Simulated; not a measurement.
Single-point calculation, with input and output: Cu

System: Cu (10 atoms in the cell).
Method: DFT PBE, scalar-relativistic, plane waves, PAW, no spin polarisation.

The structure derives from an entry of the Crystallography Open Database. It belongs to a series of runs on one base structure; here: bulk in the cell of the (3 1 0) plane. Figures and captions count atoms from 1; the log counts them from 0 in places.

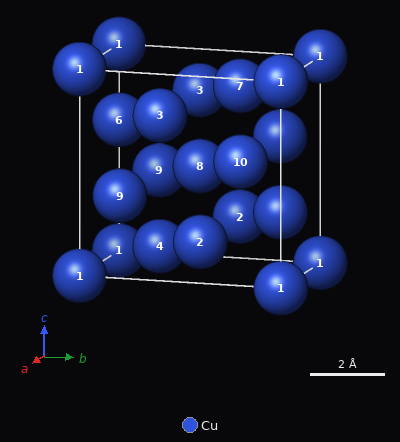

**Figure 1.** The structure (spheres-only view of the cell of the calculation, seen slightly off an axis; atoms are numbered from 1 in the order of the input). An atom can appear more than once, as a periodic image.

**Summary**

- outcome: converged
- space group (tolerance 0.01 Å): Fm-3m (225)
- electrons treated: 190
- free energy: −66251.7480 eV
- Fermi energy: 16.524 eV
- gap on the k-point mesh: none (metallic)
- pressure: −0.09 GPa
- largest force (length of the vector): under 0.001 eV/Å
- hardware: 4 threads of Intel Xeon @ 2.50GHz (Skylake/Cascade Lake), 189 GiB of memory available, shared host
- wall time: 20 s (CPU time 73 s)
- peak memory: 1 GiB

**Input**
```yaml
crystal:
  lattice:
    - [3.6297482978, 0.0, 0.0]
    - [0.0, 5.7391359771, 0.0]
    - [0.0, 0.0, 5.7391359771]
  atoms:
    - { symbol: Cu, position: [0.0, 0.0, 0.0] }
    - { symbol: Cu, position: [0.0, 0.6, 0.2] }
    - { symbol: Cu, position: [0.0, 0.4, 0.8] }
    - { symbol: Cu, position: [0.5, 0.3, 0.1] }
    - { symbol: Cu, position: [0.5, 0.9, 0.3] }
    - { symbol: Cu, position: [0.5, 0.1, 0.7] }
    - { symbol: Cu, position: [0.5, 0.7, 0.9] }
    - { symbol: Cu, position: [0.5, 0.5, 0.5] }
    - { symbol: Cu, position: [0.0, 0.2, 0.4] }
    - { symbol: Cu, position: [0.0, 0.8, 0.6] }
basis:
  ecutwfc: 420
kpoints:
  mp_grid: { grid: [10, 6, 6] }
hamiltonian:
  xc: pbe
scf:
  occupations: { method: gaussian, width: 0.1 }
output:
  forces: true
  stress: true
  eigenvalues: true
```

Command:
```bash
dft run input.yaml --threads 4 --pin off --max-ram 11264MiB --backend cpu --events-out ev --progress --plain --runs-dir out
```

**Output**
```
Engine: dft, x86_64-unknown-linux-gnu
Pseudopotentials: kind: paw
Pseudopotential: Cu, paw, valence charge 19, recommended cutoff 420 eV (normal), Cu.paw
Functional definition: PBE
  parameter kappa = 0.804
  parameter beta = 0.06672455060314922
  exchange = pbe_x(kappa = kappa, mu = beta*pi^2/3)
  correlation = pbe_c(beta = beta)
Crystal: 10 atoms, lattice volume = 119.555 Å³
Basis set: ecut = 420 eV, 2337 PW (Γ), exchange–correlation on 50×80×80 points (8 copies of the dense FFT grid, shifted against one another)
Bands: 114, of which v1, the nominal top of the filled ones, is band 95 counted from 1 (94 counted from 0)
Symmetry: 80 space group operations
Space group: Fm-3m (ITA 225), of the structure as read, at distance tolerance 4.9e-5 Å
k-points: 66 of 360
Non-local potential: Cu, projectors of the file, l = 0: 3, l = 1: 2, l = 2: 3, l = 3: 1
PAW form: soft (Blöchl's): semilocal exchange-correlation on the pseudo side does not see the compensation charge
PAW one-centre angular grid: Cu, 590 points (default); XC on 64 Gauss nodes
Initial density: superposition of atomic densities (neutral atoms: chi_scale 0, normalization atom), corrected by the library's trained network
Initial wavefunctions: pseudopotential atomic-orbital guess
Functional: x = pbe(κ = 0.804, μ = 0.2195149727645171), c = pbe(β = 0.06672455060314922)
SCF iter   1: F=—  HF=-66251.747163 eV  |F-HF|=—  |Δ(HF+E_count)|=         —  Δρ=6.92e-4  dr2=1.07e-4  ethr=1.77e-3  ⟨swp⟩=4.9  Hψ=24279  notcnv=0  defer=322
preconditioner: auto → Kerker (q_TF=auto, 2.947 Å⁻¹)  [metal: Δε(μ)=0.043 eV  Ē_g=10.013 eV  σ=0.100 eV  W_gap=0.24  n_scr=46 (ndim 8)  ℏωp=35.6 eV  f_vac=0.000  D(μ)=3.21/eV (n_scr^D=22)]
SCF iter   2: F=—  HF=-66251.747957 eV  |F-HF|=—  |Δ(HF+E_count)|=   7.94e-4  Δρ=4.14e-4  dr2=5.08e-5  ethr=5.62e-8  ⟨swp⟩=3.2  Hψ=19823  notcnv=0  defer=374
SCF iter   3: F=—  HF=-66251.747970 eV  |F-HF|=—  |Δ(HF+E_count)|=   1.28e-5  Δρ=1.68e-4  dr2=9.70e-6  ethr=2.67e-8  ⟨swp⟩=2.0  Hψ=10083  notcnv=0  defer=374
SCF iter   4: F=—  HF=-66251.747992 eV  |F-HF|=—  |Δ(HF+E_count)|=   2.23e-5  Δρ=2.87e-5  dr2=6.88e-7  ethr=5.11e-9  ⟨swp⟩=2.0  Hψ=10350  notcnv=0  defer=374
iter 5 did not close the SCF: its close was put off for the readings that it lacked (scf_convergence_deferred on its scf_iter line)
SCF iter   5: F=-66251.747992 eV  HF=-66251.747992 eV  |F-HF|=3.22e-8  |Δ(HF+E_count)|=   9.74e-8  Δρ=9.83e-6  dr2=7.85e-8  ethr=3.62e-10  ⟨swp⟩=2.2  Hψ=8576  notcnv=0  defer=374
SCF iter   6: F=-66251.747992 eV  HF=-66251.747992 eV  |F-HF|=2.76e-9  |Δ(HF+E_count)|=   3.38e-8  Δρ=2.23e-6  dr2=2.79e-9  ethr=4.13e-11  ⟨swp⟩=6.5  Hψ=30520  notcnv=0
SCF 1 converged in 6 iterations: F = -66251.747992 eV  dr2 = 2.79e-9
  greatest PAW one-centre occupation: 1.000 electrons in one spin orbital (limit 2), on the Cu atom at site 9 (counted from 0), in its partial waves of l = 0
```

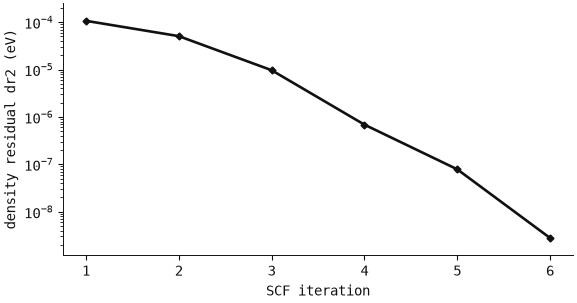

**Figure 2.** Convergence of the self-consistent field: density residual dr2 against the SCF iteration. The residual falls at every step.

```
SCF converged after 6 iterations
Free energy (F): -66251.747992 eV
Harris-Foulkes:  -66251.747992 eV  (|F-HF|=2.76e-9)
Internal energy: -66251.731967 eV  (E = F + TS)
E sigma→0 (E₀):  -66251.739979 eV
Entropy (-TS):   -0.016025 eV (-1.603 meV/atom)
Fermi energy:    16.523717 eV
--- Per-component energies (eV) ---
  E_band       = -3637.550040
  E_kinetic    = 2997.836923
  E_local      = -40726.897727  (includes V_loc(G=0)·N_el)
  E_nonlocal   = 3898.487011
  E_hartree    = 17933.484481
  E_xc         = -894.863343
  E_vxc        = -1154.752628  (∫ρ·V_xc dr)
  E_paw        = -16629.185428  (= ΣΔE_a)
  E_vpaw       = -4519.200645  (= ΣTr[D̂ρ^β])
  E_aug_tail   = 0.002440  (compensation charges beyond the density's cutoff)
  E_ewald      = -32830.596325
  E_smearing   = -0.016025  (= −TS)
  E_closure    = 0.000000  (closes the sum)
  Σ components = -66251.747992   (vs F -66251.747992, Δ=0.00e0)
--- Forces (eV/Å), atoms counted from 1 ---
  atom   1  Cu     0.00000000     0.00000000     0.00000000
  atom   2  Cu     0.00000000    -0.00000000     0.00000000
  atom   3  Cu    -0.00000000    -0.00000000     0.00000000
  atom   4  Cu     0.00000000     0.00000000     0.00000000
  atom   5  Cu     0.00000000     0.00000000    -0.00000000
  atom   6  Cu    -0.00000000    -0.00000000     0.00000000
  atom   7  Cu    -0.00000000    -0.00000000     0.00000000
  atom   8  Cu     0.00000000     0.00000000    -0.00000000
  atom   9  Cu     0.00000000    -0.00000000     0.00000000
  atom  10  Cu    -0.00000000     0.00000000     0.00000000
  max |Σ_I F_I| component: 1.08e-26 eV/Å
--- Stress (GPa, compression-positive) ---
       -0.072979       0.000000      -0.000000
        0.000000      -0.091396      -0.000000
       -0.000000       0.000000      -0.091396
  P = ⅓ Tr σ = -0.0853 GPa (-0.853 kbar)
--- Band table (eV; the first three rows and the last of 66) ---
  k-point 0: bands = ["-96.0448", "-96.0328", "-96.0328", "-96.0328", "-96.0328", "-96.0286", "-96.0286", "-96.0286", "-96.0286", "-96.0275", "-53.4566", "-53.4375", "-53.4375", "-53.4375", "-53.4375", "-53.4280", "-53.4280", "-53.4280", "-53.4280", "-53.4142", "-53.4142", "-53.4142", "-53.4142", "-53.3987", "-53.3987", "-53.3919", "-53.3919", "-53.3919", "-53.3919", "-53.3899", "-53.3899", "-53.3899", "-53.3899", "-53.3818", "-53.3818", "-53.3818", "-53.3818", "-53.3594", "-53.3594", "-53.3593", "7.1890", "11.1550", "11.1550", "11.1550", "11.1550", "11.6948", "12.1547", "12.4190", "12.4190", "12.4190", "12.4190", "12.6950", "12.6950", "12.6950", "12.6950", "12.7695", "12.7695", "12.7695", "12.7695", "13.1904", "13.1904", "13.1904", "13.1904", "13.5373", "13.5375", "13.5375", "13.5832", "13.5832", "13.5832", "13.5832", "14.3547", "14.3548", "14.3945", "14.3945", "14.3945", "14.3945", "14.4328", "14.4328", "14.4328", "14.4328", "14.4833", "14.4833", "14.4833", "14.4833", "14.8683", "14.8683", "14.8683", "14.8683", "14.9017", "15.0620", "15.0620", "15.2089", "15.2089", "15.2089", "15.2089", "17.9628", "18.6726", "18.6726", "18.6726", "18.6726", "23.5242", "24.6831", "24.6831", "24.6831", "24.6831", "26.1517", "26.1517", "26.1517", "26.1517", "27.9668", "27.9668", "27.9668", "27.9668", "29.4051"]
  k-point 1: bands = ["-96.0443", "-96.0355", "-96.0329", "-96.0325", "-96.0306", "-96.0296", "-96.0293", "-96.0281", "-96.0278", "-96.0275", "-53.4550", "-53.4407", "-53.4396", "-53.4377", "-53.4362", "-53.4313", "-53.4293", "-53.4288", "-53.4243", "-53.4147", "-53.4146", "-53.4119", "-53.4050", "-53.4006", "-53.3984", "-53.3974", "-53.3972", "-53.3934", "-53.3932", "-53.3910", "-53.3882", "-53.3878", "-53.3862", "-53.3849", "-53.3821", "-53.3773", "-53.3759", "-53.3624", "-53.3603", "-53.3602", "7.3230", "10.2074", "11.1447", "11.2893", "11.7570", "11.7949", "12.1299", "12.1918", "12.2989", "12.4304", "12.5428", "12.5679", "12.5712", "12.5854", "12.6368", "12.8381", "12.8634", "12.9061", "12.9065", "12.9991", "13.0419", "13.3804", "13.4983", "13.5007", "13.5154", "13.5666", "13.5686", "13.6288", "13.6565", "13.9511", "14.1950", "14.2863", "14.2922", "14.3000", "14.3042", "14.3226", "14.3607", "14.3659", "14.4526", "14.5138", "14.5527", "14.6014", "14.6239", "14.6672", "14.6729", "14.7911", "14.8072", "14.8365", "14.8553", "14.9126", "14.9232", "15.0109", "15.0560", "15.5051", "16.0778", "17.3189", "17.5803", "18.3143", "19.9032", "20.2488", "23.0814", "23.5730", "24.7389", "24.9124", "25.2030", "25.4139", "26.1760", "26.3515", "26.4079", "27.3656", "27.9458", "27.9523", "28.1478", "28.1967"]
  k-point 2: bands = ["-96.0428", "-96.0382", "-96.0325", "-96.0318", "-96.0308", "-96.0301", "-96.0289", "-96.0277", "-96.0275", "-96.0275", "-53.4504", "-53.4431", "-53.4423", "-53.4404", "-53.4347", "-53.4343", "-53.4329", "-53.4307", "-53.4229", "-53.4131", "-53.4081", "-53.4061", "-53.4041", "-53.3992", "-53.3991", "-53.3981", "-53.3975", "-53.3973", "-53.3947", "-53.3933", "-53.3905", "-53.3889", "-53.3887", "-53.3786", "-53.3748", "-53.3746", "-53.3710", "-53.3704", "-53.3634", "-53.3623", "7.7203", "9.2197", "11.2607", "11.5277", "11.7941", "11.9300", "12.0568", "12.1722", "12.2043", "12.3017", "12.4178", "12.4829", "12.4861", "12.4961", "12.5361", "12.6827", "12.9675", "13.0094", "13.0528", "13.0953", "13.3046", "13.3958", "13.4051", "13.6524", "13.6552", "13.7294", "13.7426", "13.7691", "13.8576", "13.9758", "14.1056", "14.1327", "14.1367", "14.2345", "14.3215", "14.3588", "14.3682", "14.4017", "14.4414", "14.4814", "14.5025", "14.5864", "14.5935", "14.5936", "14.6265", "14.6844", "14.7251", "14.7408", "14.7627", "14.8705", "14.9707", "15.0383", "15.0626", "15.8195", "16.1827", "16.7649", "17.4913", "19.1690", "20.4839", "21.6151", "22.0404", "23.7257", "24.0688", "24.5197", "25.1004", "25.3986", "26.2119", "26.3804", "26.7256", "26.7299", "27.0386", "27.1354", "27.6357", "28.0112"]
  k-point 65: bands = ["-96.0329", "-96.0329", "-96.0329", "-96.0329", "-96.0329", "-96.0329", "-96.0329", "-96.0329", "-96.0275", "-96.0275", "-53.4416", "-53.4416", "-53.4416", "-53.4416", "-53.4416", "-53.4416", "-53.4416", "-53.4416", "-53.4277", "-53.4277", "-53.4277", "-53.4277", "-53.3990", "-53.3990", "-53.3850", "-53.3850", "-53.3850", "-53.3850", "-53.3850", "-53.3850", "-53.3850", "-53.3850", "-53.3735", "-53.3735", "-53.3735", "-53.3735", "-53.3735", "-53.3735", "-53.3735", "-53.3735", "11.3424", "11.3424", "11.3424", "11.3424", "11.3424", "11.3424", "11.3424", "11.3424", "12.4302", "12.4302", "13.0299", "13.0299", "13.0299", "13.0299", "13.3350", "13.3350", "13.3350", "13.3350", "13.3350", "13.3350", "13.3350", "13.3350", "13.4379", "13.4379", "13.4379", "13.4379", "13.4379", "13.4379", "13.4379", "13.4379", "13.7662", "13.7662", "13.7662", "13.7662", "13.7662", "13.7662", "13.7662", "13.7662", "14.3127", "14.3127", "14.6119", "14.6119", "14.6119", "14.6119", "14.6119", "14.6119", "14.6119", "14.6119", "15.0626", "15.0626", "15.5360", "15.5360", "15.5360", "15.5360", "15.5360", "15.5360", "15.5360", "15.5360", "22.6379", "22.6379", "22.6379", "22.6379", "24.0485", "24.0485", "24.0485", "24.0485", "24.0485", "24.0485", "24.0485", "24.0485", "24.7469", "24.7469", "25.1421", "25.1421"]
```

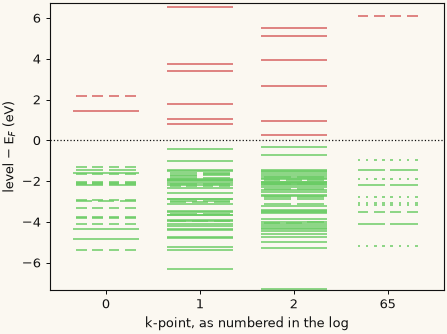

**Figure 3.** Kohn–Sham levels near the Fermi level (dotted) at the few k-points that the log prints; levels within 0.02 eV of each other stand side by side. The system is metallic on the full mesh.
